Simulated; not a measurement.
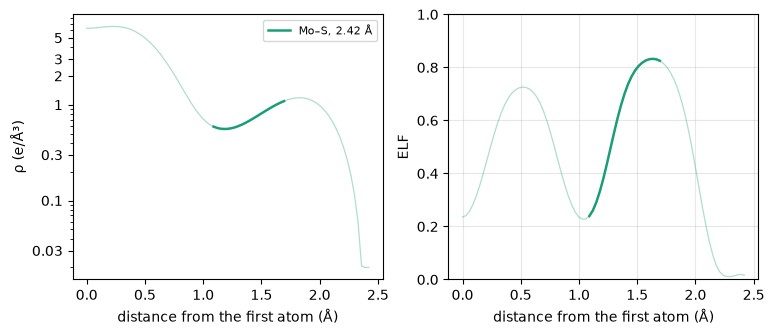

*MoS2. Valence electron density and ELF along straight lines between neighbouring atoms. Thin, pale parts lie inside the atomic spheres.*

Space group P-3m1; a structure from a database of computed crystals, not necessarily the ambient phase.

The calculation used an electronic-structure code, Kohn-Sham DFT of a periodic cell, PBE, built-in PAW.

The density is the valence pseudo-density of a PAW calculation; it isn't the true density close to the nuclei.

Question: What can be read from the curves?

Answer: Mo–S (2.42 Å): ρ at the midpoint is about 0.56 e/Å³; the ELF peaks at about 0.85 in the valence shell of S, 0.8 Å from its nucleus, and is about 0.40 at the midpoint.

The PBE single point behind this (3 atoms in its input) needed 6.1 s (wall time) on 2 threads of Intel Xeon at 2.5 GHz (Skylake/Cascade Lake), with a peak memory of 0.37 GiB. The host was shared, and the program was a development build.
